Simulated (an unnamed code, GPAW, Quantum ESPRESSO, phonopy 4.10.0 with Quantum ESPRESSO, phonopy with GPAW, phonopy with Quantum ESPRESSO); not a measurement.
## BeSe: vibrational entropy S against temperature, fitted and tested on a withheld row

The database entry behind the starting cell differs from later determinations by our own check (about 1.3 % short), so it need not match the best structure at ambient conditions.

System: BeSe, 1 Be and 1 Se in the cell, space group F-43m. Cell as run: a = 3.593, b = 3.593, c = 3.593 Å, angles 60.0, 60.0, 60.0°, 2 atoms.

Method: DFT LDA, scalar-relativistic, plane waves, PseudoDojo norm-conserving pseudopotentials (phonopy 4.10.0 with Quantum ESPRESSO 7.5). Settings shared by all rows: X LDA, P PseudoDojo norm-conserving, cutoff 78 Ry, smearing width 0.002 Ry, 4×4×4 k-mesh, own relaxed cell on, 2×2×2 supercell, displacement 0.01 Å, n displaced cells 2. These are harmonic frequencies at zero temperature: anharmonic shifts and linewidths and thermal expansion are left out. The q mesh stands for a supercell only 7.2 Å across, so branches between the solved wavevectors are rough.

Harmonic thermodynamic functions per atom, summed by phonopy over a mesh off the zone centre; melting is ignored.

Results; the value marked ? is withheld:

```tsv
temperature (K)	vibrational entropy S (J/mol-atom/K)
0	0.00
50	1.72
100	6.24
200	14.63
300	21.73
400	27.62
500	?
600	36.72
700	40.34
800	43.52
900	46.35
1000	48.90
```

Choose a law, fit it, and give the withheld vibrational entropy S (temperature = 500 K).

**Law.** At high temperature the harmonic entropy is S = 3R [ln(T/θ₀) + 1] + b/T², with kθ₀ the geometric mean of ħω, so S − 3R ln T is a straight line in 1/T² (3R = 24.943 J/(mol K), T in K). Only rows from 300 K up are used. In symbols, S − 3R ln T = c0 + c1 (10⁴/T²), with vibrational entropy S in J/mol-atom/K.

**Fit.** Least squares on 7 rows: the means are 0.0371096 for 10⁴/T² and -122.603 for S − 3R ln T; the sums about the means are Sxx = 0.00829651 and Sxy = 0.234937. So c1 = Sxy/Sxx = 28.3176 and c0 = -122.603 − c1 × 0.0371096 = -123.654.

```tsv
temperature (K)	10⁴/T²	S − 3R ln T	computed	fit	computed − fit
300	0.11111	-120.5417	21.73	21.764	-0.034
400	0.0625	-121.8275	27.62	27.563	0.057
600	0.027778	-122.8412	36.72	36.694	0.026
700	0.020408	-123.0662	40.34	40.330	0.010
800	0.015625	-123.2169	43.52	43.525	-0.005
900	0.012346	-123.3249	46.35	46.370	-0.020
1000	0.01	-123.4029	48.90	48.932	-0.032
```

The intercept is 3R (1 − ln θ₀), so θ₀ = exp(1 − c0/3R) = 387 K, or 269 cm⁻¹.

**Prediction.** At temperature = 500 K, 10⁴/T² = 0.04, the fit gives S − 3R ln T = -122.5213, so the law predicts 32.492 J/mol-atom/K. The computed value is 32.54 J/mol-atom/K, 0.048 above the prediction (0.1 % of it). The row lies between fitted rows, so this is an interpolation.

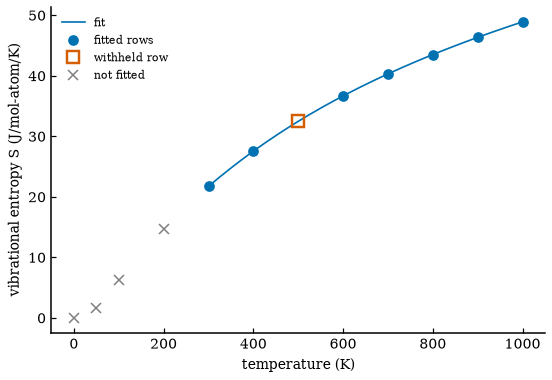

The rows, the fitted law and the withheld row.

The run (Quantum ESPRESSO, forces on displaced supercells, LDA, BeSe, 2 atoms in the unit cell, k-mesh 4×4×4, supercell 2×2×2) took 9.5 min on 4 threads of Intel Xeon at 2.60GHz (Ice Lake), shared host.

[Host names and launcher messages were left out of these logs when they were recorded.]

[Logs are printed without paths, hosts, clocks, repeated set-up lines and the standing remarks that a program may print on its own settings, such as how far it seeks lower states.]

[Hosts, paths, dates, database ids (printed as entryN), source tags and the programs' standing remarks are cut or masked in the printed files.]
